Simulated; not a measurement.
**Which way do the moments of Fe point?**

Spin–orbit coupling ties the moments of Fe to the lattice. Along which direction, and how strongly?

Calculated with an electronic-structure code; PBEsol; plane-wave spin-polarised DFT, collinear, default PAW files, self-consistent single point.

The database entry behind the starting cell differs from later determinations by our own check (an axis about 0.7 % long against later determinations), so it need not match the best structure at ambient conditions.

In doubt: warnings of the run leave room for a lower electronic state (in some of the runs), so energies may not be the lowest and differences between runs may mislead; with these light elements the anisotropy can lie near the numerical noise (steps 3, 4), which bears on the anisotropy.

## 1. The structure

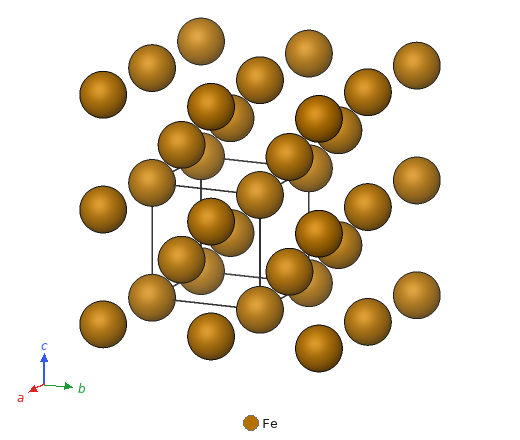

The starting structure, seen from a free direction (iron orange). 2×2×2 cells are drawn. This picture shows the conventional cell, with its axes. Some periodic images of atoms are drawn too.

## 2. The magnetic state

The anisotropy is taken about the ferromagnetic state from the start «ferro +», the lowest with moments of 3 typed orders that finished; other orders were not tried. Wavevectors q are in fractions of the reciprocal vectors of the smallest cell of the crystal, not of the conventional one.

Input file input.yaml:

```yaml
crystal:
  lattice:
    - [-1.443, 1.443, 1.443]
    - [1.443, -1.443, 1.443]
    - [1.443, 1.443, -1.443]
  atoms:
    - { symbol: Fe, position: [0.0, 0.0, 0.0], spin: 2.8 }
magnetization:
  spin_polarized: true
kpoints:
  mp_grid: { grid: [22, 22, 22] }
hamiltonian:
  xc: pbesol
scf:
  occupations: { method: fermi_dirac, width: 0.15 }
checkpoint:
  write: ground.run
  compress: false
  write_wavefunctions: false
  write_every: 100000
```

On the command line:

```
> dft run input.yaml --threads 4 --pin off --max-ram 8192MiB --backend cpu --events-out ev --progress --plain --runs-dir out
```

Numbers of over 12 decimals in the logs are rounded to 6 here.

What it wrote:

```text
Engine: dft, aarch64-unknown-linux-gnu
Pseudopotentials: kind: paw
Pseudopotential: Fe, paw, valence charge 16, recommended cutoff 420 eV (normal), Fe.paw
Functional definition: PBEsol
  exchange = pbesol_x
  correlation = pbesol_c
Crystal: 1 atoms, lattice volume = 12.019 Å³
Basis set: ecut = 420 eV, 225 PW (Γ)
Bands: 14, of which v1, the nominal top of the filled ones, is band 8 counted from 1 (7 counted from 0)
Symmetry: 48 space group operations
Space group: Im-3m (ITA 229), of the structure as read, at distance tolerance 2.3e-5 Å
Magnetic group: BNS 229.140 (UNI 1642), of the structure as read, at distance tolerance 2.3e-5 Å
k-points: 328 of 10648
Non-local potential: Fe, projectors of the file, l = 0: 3, l = 1: 2, l = 2: 3, l = 3: 1
PAW form: soft (Blöchl's): semilocal exchange-correlation on the pseudo side does not see the compensation charge
PAW frozen core: Fe, regenerated for the run's functional, and the local potential with it (the file was generated under x = pbe(κ = 0.804, μ = 0.219515), c = pbe(β = 0.066725))
PAW one-centre angular grid: Fe, 590 points (default); XC on 64 Gauss nodes
Initial density: superposition of atomic densities (chi_scale 0.1, normalization cell)
Starting moments: Σ|m| = 2.8 μB on 1 of 1 site
Initial wavefunctions: pseudopotential atomic-orbital guess
Functional: x = pbesol(κ = 0.804, μ = 0.123457), c = pbesol(β = 0.046)
SCF iter   1: F=—  HF=-4449.040271 eV  |F-HF|=—  |Δ(HF+E_count)|=         —  Δρ=1.13e-1 (↑1.13e-1 ↓5.36e-2)  dr2=1.76e0  dr2_m=2.59e-1  M=2.139 μB ∫|m|=2.172 μB  β_m=0.30  ethr=3.10e-3  ⟨swp⟩=4.6  Hψ=43305  notcnv=0
Mixer restart at iter 1: flushing history
preconditioner: auto → none  [metal: Δε(μ)=0.011 eV  Ē_g=13.904 eV  σ=0.150 eV  W_gap=0.02  n_scr=0 (ndim 8)  ℏωp=30.3 eV  f_vac=0.000  D(μ)=0.97/eV (n_scr^D=12)]
SCF iter   2: F=—  HF=-4448.265436 eV  |F-HF|=—  |Δ(HF+E_count)|=   7.75e-1  Δρ=3.53e-2 (↑3.53e-2 ↓1.63e-2)  dr2=6.03e-2  dr2_m=5.45e-2  M=2.420 μB ∫|m|=2.482 μB  β_m=0.28  ethr=3.10e-3  ⟨swp⟩=3.2  Hψ=23542  notcnv=0  defer=147
SCF iter   3: F=—  HF=-4448.453320 eV  |F-HF|=—  |Δ(HF+E_count)|=   1.88e-1  Δρ=1.53e-2 (↑1.37e-2 ↓1.53e-2)  dr2=3.41e-3  dr2_m=2.04e-2  M=2.350 μB ∫|m|=2.419 μB  β_m=0.57  ethr=3.77e-4  ⟨swp⟩=2.7  Hψ=18504  notcnv=0  defer=147
SCF iter   4: F=—  HF=-4448.775382 eV  |F-HF|=—  |Δ(HF+E_count)|=   3.22e-1  Δρ=6.54e-3 (↑6.54e-3 ↓4.42e-3)  dr2=8.11e-3  dr2_m=1.14e-3  M=2.307 μB ∫|m|=2.404 μB  β_m=0.78  ethr=2.13e-5  ⟨swp⟩=2.1  Hψ=18446  notcnv=0  defer=145
SCF iter   5: F=—  HF=-4448.810147 eV  |F-HF|=—  |Δ(HF+E_count)|=   3.48e-2  Δρ=4.52e-3 (↑4.52e-3 ↓2.89e-3)  dr2=4.61e-3  dr2_m=8.35e-5  M=2.293 μB ∫|m|=2.399 μB  β_m=0.72  ethr=2.13e-5  ⟨swp⟩=2.0  Hψ=14830  notcnv=0  defer=145
SCF iter   6: F=—  HF=-4448.810536 eV  |F-HF|=—  |Δ(HF+E_count)|=   3.89e-4  Δρ=1.03e-3 (↑1.03e-3 ↓7.74e-4)  dr2=5.44e-6  dr2_m=8.83e-5  M=2.277 μB ∫|m|=2.385 μB  β_m=0.86  ethr=2.13e-5  ⟨swp⟩=2.2  Hψ=13265  notcnv=0  defer=147
SCF iter   7: F=—  HF=-4448.810531 eV  |F-HF|=—  |Δ(HF+E_count)|=   5.18e-6  Δρ=2.42e-4 (↑1.09e-4 ↓2.42e-4)  dr2=2.17e-6  dr2_m=3.17e-6  M=2.277 μB ∫|m|=2.385 μB  β_m=0.80  ethr=3.40e-8  ⟨swp⟩=2.0  Hψ=14918  notcnv=0  defer=147
SCF iter   8: F=—  HF=-4448.810532 eV  |F-HF|=—  |Δ(HF+E_count)|=   1.05e-6  Δρ=7.10e-5 (↑7.10e-5 ↓4.34e-5)  dr2=1.02e-7  dr2_m=3.40e-7  M=2.276 μB ∫|m|=2.385 μB  β_m=0.90  ethr=1.35e-8  ⟨swp⟩=2.2  Hψ=11989  notcnv=0  defer=147
SCF iter   9: F=—  HF=-4448.810532 eV  |F-HF|=—  |Δ(HF+E_count)|=   2.53e-8  Δρ=1.09e-5 (↑8.11e-6 ↓1.09e-5)  dr2=3.16e-8  dr2_m=5.79e-10  M=2.276 μB ∫|m|=2.385 μB  β_m=0.94  ethr=6.37e-10  ⟨swp⟩=2.3  Hψ=13577  notcnv=0  defer=147
SCF iter  10: F=-4448.810532 eV  HF=-4448.810532 eV  |F-HF|=1.86e-9  |Δ(HF+E_count)|=   6.19e-9  Δρ=2.84e-6 (↑2.84e-6 ↓2.29e-6)  dr2=2.25e-9  dr2_m=2.83e-11  M=2.276 μB ∫|m|=2.385 μB  ethr=1.98e-10  ⟨swp⟩=1.0  Hψ=22427  notcnv=0
SCF 1 converged in 10 iterations: F = -4448.810532 eV  dr2 = 2.25e-9
[...]
SCF converged after 10 iterations
Magnetization: 2.2762 μB (9.1381 up, 6.8619 down)
Absolute magnetization: 2.3849 μB (∫|ρ↑−ρ↓|, with the PAW one-centre terms)
Spin contamination: 0.0382 ħ² per cell (⟨S²⟩ above its minimum at these occupations)
Per-site moments (μB) at R_I (Å): [(2.319433, 1.030982)]
Free energy (F): -4448.810532 eV
Harris-Foulkes:  -4448.810532 eV  (|F-HF|=1.86e-9)
Internal energy: -4448.734207 eV  (E = F + TS)
E sigma→0 (E₀):  -4448.772370 eV
Entropy (-TS):   -0.076324 eV (-76.324 meV/atom)
Fermi energy:    17.157625 eV
--- Per-component energies (eV) ---
  E_band       = -230.892591
  E_kinetic    = 348.862652
  E_local      = -2133.050698  (includes V_loc(G=0)·N_el)
  E_nonlocal   = 220.563707
  E_hartree    = 890.522373
  E_xc         = -116.425063
  E_vxc        = -150.504877  (∫ρ·V_xc dr)
  E_paw        = -1335.177296  (= ΣΔE_a)
  E_vpaw       = -297.806145  (= ΣTr[D̂ρ^β])
  E_aug_tail   = 0.000878  (compensation charges beyond the density's cutoff)
  E_ewald      = -2324.209962
  E_core_change = 0.179202  (= ΣΔE_core)
  E_smearing   = -0.076324  (= −TS)
  E_closure    = -0.000000  (closes the sum)
  Σ components = -4448.810532   (vs F -4448.810532, Δ=0.00e0)
```

Elapsed: 2.3 s, on 4 threads of Arm Neoverse V2, shared host; peak memory 0.35 GiB; 7.6 s of CPU time.

In the SCF lines HF is the Harris–Foulkes energy and dr2 the Hartree energy of the density residual, in eV; the loop may stop once dr2 is under the threshold and the program's other checks hold. Hψ counts applications of the Hamiltonian.

Site moment by atom:

```csv
atom,site moment (μB)
Fe1,2.32
```

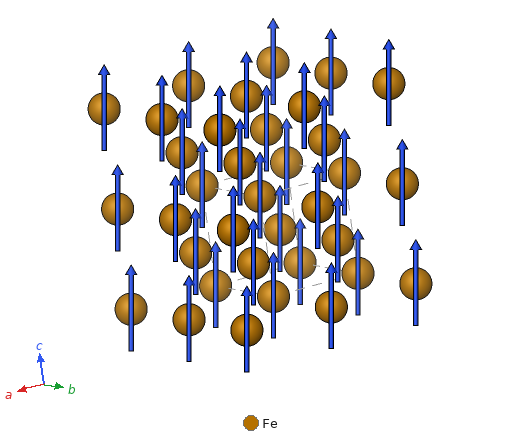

Site moment as arrows, the longest 2.32 μB. Up and down stand for the sign. Arrows give size and sign along the axis of quantisation, drawn up and down the page. 2×2×2 conventional cells are drawn. Some periodic images of atoms are drawn too.

## 3. Anisotropy on a 14×14×14 mesh

Without spin–orbit coupling the computed energy does not depend on the moments' direction. This run adds it in second variation and turns the moments along several directions.

input.yaml, the sections that differ from step 2:

```yaml
crystal:
  lattice:
    - [-1.443, 1.443, 1.443]
    - [1.443, -1.443, 1.443]
    - [1.443, 1.443, -1.443]
  atoms:
    - { symbol: Fe, position: [0.0, 0.0, 0.0], spin: 2.3 }
scf:
  occupations: { method: fermi_dirac, width: 0.15 }
  lower_state_search: "off"
output:
  eigenstates:
    nscf_kmesh: { grid: [14, 14, 14] }
    top_band: c16
    magnetocrystalline_anisotropy: {}
checkpoint:
  read: ground.run
# magnetization, kpoints, hamiltonian: as in step 2
```

What it wrote:

```text
Warning: checkpoint.read: spin seed differs: saved …, current …; the loaded state replaces the seed-built initial guess (but the starting_ns of a DFT+U solve that opens without the state's occupation matrices), so the run may converge into the producing seed's basin, or, where the symmetry group that follows from this deck's starting moments and starting_ns does not hold the saved magnetisation, lose that magnetisation at its first build. Where atoms have moved since the state was saved, this difference can also decide whether moments are moved with them. A self-consistent run of this deck without the state starts from its starting moments and, under a DFT+U term, its starting_ns
[...]
Crystal: 1 atoms, lattice volume = 12.019 Å³
Basis set: ecut = 420 eV, 225 PW (Γ)
Bands: 14, of which v1, the nominal top of the filled ones, is band 8 counted from 1 (7 counted from 0)
Symmetry: 48 space group operations
[...]
k-points: 328 of 10648
[...]
Stability of the state it starts from, as read at its close in the collinear treatment: not read negative (Ritz values of 1 − χ₀K, real part plus size of imaginary part, from 0.67 to 0.89, by its mixing steps under the symmetry group of the SCF that read it); its run was given moments
Starting moments: Σ|m| = 2.3 μB on 1 of 1 site; this step starts from the density that it was given
[...]
iter 1 solved again at ethr=1.80e-9 eV; its pass at ethr=3.10e-3 eV (dr2=2.88e-7 eV) is discarded
[...]
SCF iter   2: F=-4448.810532 eV  HF=-4448.810532 eV  |F-HF|=2.40e-10  |Δ(HF+E_count)|=  1.49e-10  Δρ=1.64e-6 (↑1.64e-6 ↓3.92e-7)  dr2=1.87e-10  dr2_m=6.31e-11  M=2.276 μB ∫|m|=2.385 μB  ethr=1.52e-11  ⟨swp⟩=3.8  Hψ=26502  notcnv=0
SCF 1 converged in 2 iterations: F = -4448.810532 eV  dr2 = 1.87e-10
[...]
NSCF: frozen V_eff on 104 k-points
Magnetocrystalline anisotropy: 0 of 104 k-points coupled
Magnetocrystalline anisotropy: 64 of 104 k-points coupled
Magnetocrystalline anisotropy: 104 of 104 k-points coupled
SCF converged after 2 iterations
Magnetization: 2.2762 μB (9.1381 up, 6.8619 down)
Absolute magnetization: 2.3849 μB (∫|ρ↑−ρ↓|, with the PAW one-centre terms)
[...]
Per-site moments (μB) at R_I (Å): [(2.319426, 1.030982)]
Free energy (F): -4448.810532 eV
[...]
Internal energy: -4448.734207 eV  (E = F + TS)
E sigma→0 (E₀):  -4448.772370 eV
Entropy (-TS):   -0.076324 eV (-76.324 meV/atom)
Fermi energy:    17.157675 eV
[...]
--- Band table (eV; the first three rows and the last of 656) ---
  k-point 0 ↑: bands = [... 4 lower, 8.8466, 14.9034, 14.9034, 14.9034, 16.0774, 16.0774, 40.9037, 40.9037, ... 2 higher]
  k-point 1 ↑: bands = [... 4 lower, 8.9292, 14.8815, 14.9021, 14.9464, 16.0550, 16.0791, 40.3682, 40.7990, ... 2 higher]
  k-point 2 ↑: bands = [... 4 lower, 9.1738, 14.8180, 14.8937, 15.0733, 15.9976, 16.0844, 39.0235, 40.4220, ... 2 higher]
  k-point 327 ↓: bands = [... 4 lower, 14.3988, 14.3988, 19.4825, 19.4825, 19.4825, 26.8261, 26.8261, 26.8261, ... 2 higher]
```

It took 12 s on 4 threads; peak memory 0.35 GiB; 45 s of CPU time.

Read from the output:

```
free energy                : -4448.8105 eV
magnetization              : 2.276 μB
symmetry operations        : 48
final state                : ferromagnetic
kernel scale               : 1.004
Goldstone residual         : 0.008167
cubic constants K1, K2     : 4.96e-4, -3.97e-6 meV
cubic K1, K2 by tetrahedra : -0.02492, 0.2512 meV
```

Force theorem, second variation; meV a cell from the first direction. Anisotropy, by row:

```csv
x,y,z,energy (meV),energy tetrahedra (meV),beyond first order (meV),spread (meV),spread tetrahedra (meV),on atom Fe1 (meV)
0,0,1,0,0,1.34e-5,0,0,0
0.7071,0.7071,0,1.24e-4,-0.006229,1.89e-5,0.01573,0.08317,2.59e-4
0.5774,0.5774,0.5774,1.65e-4,9.98e-4,2.07e-5,0.01098,0.0817,3.44e-4
```

Energies count from the first direction. The columns «spread» are the scatter between sub-meshes. A cell here is the cell of the run, with 1 atoms. «Beyond first order» is the run's estimate of what its approximation leaves out. The last columns give the parts found on single atoms, which need not add up to the whole.

The directions spread over 1.7e-4 meV a cell, the easiest of those tried, (0.00, 0.00, 1.00), lying 0° from the conventional c axis. The largest of the run's measures of uncertainty (scatter between sub-meshes where computed, gap between the sums, terms beyond first order) is 0.0832 meV.

## 4. Anisotropy on a 28×28×28 mesh

Differences of this size are sensitive to the sampling, so the pass is repeated on another mesh.

input.yaml, as its differences from that of step 3:

```diff
@@ -18,3 +18,3 @@
   eigenstates:
-    nscf_kmesh: { grid: [14, 14, 14] }
+    nscf_kmesh: { grid: [28, 28, 28] }
     top_band: c16
```

What it wrote:

```text
[...]
Crystal: 1 atoms, lattice volume = 12.019 Å³
Basis set: ecut = 420 eV, 225 PW (Γ)
Bands: 14, of which v1, the nominal top of the filled ones, is band 8 counted from 1 (7 counted from 0)
Symmetry: 48 space group operations
[...]
k-points: 328 of 10648
[...]
SCF iter   2: F=-4448.810532 eV  HF=-4448.810532 eV  |F-HF|=2.40e-10  |Δ(HF+E_count)|=  1.49e-10  Δρ=1.64e-6 (↑1.64e-6 ↓3.92e-7)  dr2=1.87e-10  dr2_m=6.31e-11  M=2.276 μB ∫|m|=2.385 μB  ethr=1.52e-11  ⟨swp⟩=3.8  Hψ=26502  notcnv=0
SCF 1 converged in 2 iterations: F = -4448.810532 eV  dr2 = 1.87e-10
[...]
Magnetocrystalline anisotropy: 0 of 624 k-points coupled
Magnetocrystalline anisotropy: 64 of 624 k-points coupled
[...]
Magnetocrystalline anisotropy: 624 of 624 k-points coupled
SCF converged after 2 iterations
Magnetization: 2.2762 μB (9.1381 up, 6.8619 down)
Absolute magnetization: 2.3849 μB (∫|ρ↑−ρ↓|, with the PAW one-centre terms)
[...]
Per-site moments (μB) at R_I (Å): [(2.319426, 1.030982)]
Free energy (F): -4448.810532 eV
[...]
Internal energy: -4448.734207 eV  (E = F + TS)
E sigma→0 (E₀):  -4448.772370 eV
Entropy (-TS):   -0.076324 eV (-76.324 meV/atom)
Fermi energy:    17.157675 eV
[...]
--- Band table (eV; the first three rows and the last of 656) ---
  k-point 0 ↑: bands = [... 4 lower, 8.8466, 14.9034, 14.9034, 14.9034, 16.0774, 16.0774, 40.9037, 40.9037, ... 2 higher]
  k-point 1 ↑: bands = [... 4 lower, 8.9292, 14.8815, 14.9021, 14.9464, 16.0550, 16.0791, 40.3682, 40.7990, ... 2 higher]
  k-point 2 ↑: bands = [... 4 lower, 9.1738, 14.8180, 14.8937, 15.0733, 15.9976, 16.0844, 39.0235, 40.4220, ... 2 higher]
  k-point 327 ↓: bands = [... 4 lower, 14.3988, 14.3988, 19.4825, 19.4825, 19.4825, 26.8261, 26.8261, 26.8261, ... 2 higher]
```

Run time: 16 s. Hardware: 4 threads; peak memory 0.74 GiB; 61 s of CPU time.

This step gave:

```yaml
free_energy: -4448.8105 eV
magnetization: 2.276 μB
symmetry_operations: 48
final_state: ferromagnetic
kernel_scale: 1.004
goldstone_residual: 0.008200
cubic_constants_k1_k2: 5.29e-4, -2.79e-6 meV
cubic_k1_k2_by_tetrahedra: 0.004510, -0.003666 meV
```

Force theorem, second variation; meV a cell from the first direction. Anisotropy, by row:

```csv
x,y,z,energy (meV),energy tetrahedra (meV),beyond first order (meV),spread (meV),spread tetrahedra (meV),on atom Fe1 (meV)
0,0,1,0,0,1.39e-5,0,0,0
0.7071,0.7071,0,1.32e-4,0.001127,1.91e-5,0.00256,0.05501,2.75e-4
0.5774,0.5774,0.5774,1.76e-4,0.001367,2.08e-5,0.002939,0.03539,3.67e-4
```

The directions spread over 1.8e-4 meV a cell, the easiest of those tried, (0.00, 0.00, 1.00), lying 0° from the conventional c axis. The largest of the run's measures of uncertainty (scatter between sub-meshes where computed, gap between the sums, terms beyond first order) is 0.0550 meV.

## 5. Convergence

```csv
mesh,range of energies (meV a cell),"easiest, from c (°)",time
14×14×14,1.7e-4,0,12 s
28×28×28,1.8e-4,0,16 s
```

## 6. Outcome

- spread of the directions' energies: 1.8e-4 meV a cell
- largest measure of uncertainty: 0.0550 meV

**Reading.** The easy direction is not determined: the directions spread over 1.8e-4 meV a cell, while its error estimate, its scatter between sub-meshes or the gap between its two sums reaches 0.0550 meV. Between the last two meshes the direction of the smeared sum stays and the size goes from 1.7e-4 to 1.8e-4 meV. The sum by tetrahedra picks another easy direction than the smeared sum on 14×14×14.

To bear in mind: The dipole–dipole energy is not included. The cell is a database entry; whether it is the phase that this substance takes at low temperature was not checked, so the results belong to this structure alone.

[Logs and program files are shortened in this print: banners, set-up blocks, solver, clock and traceback lines can be left out without a mark of their own.]

[Logs are printed without paths, hosts, clocks, repeated set-up lines and the standing remarks that a program may print on its own settings, such as how far it seeks lower states.]

[Hosts, paths, dates, database ids (printed as entryN), source tags and the programs' standing remarks are cut or masked in the printed files.]

[Where a cell is said to come from a database of computed structures, the database is the Materials Project.]
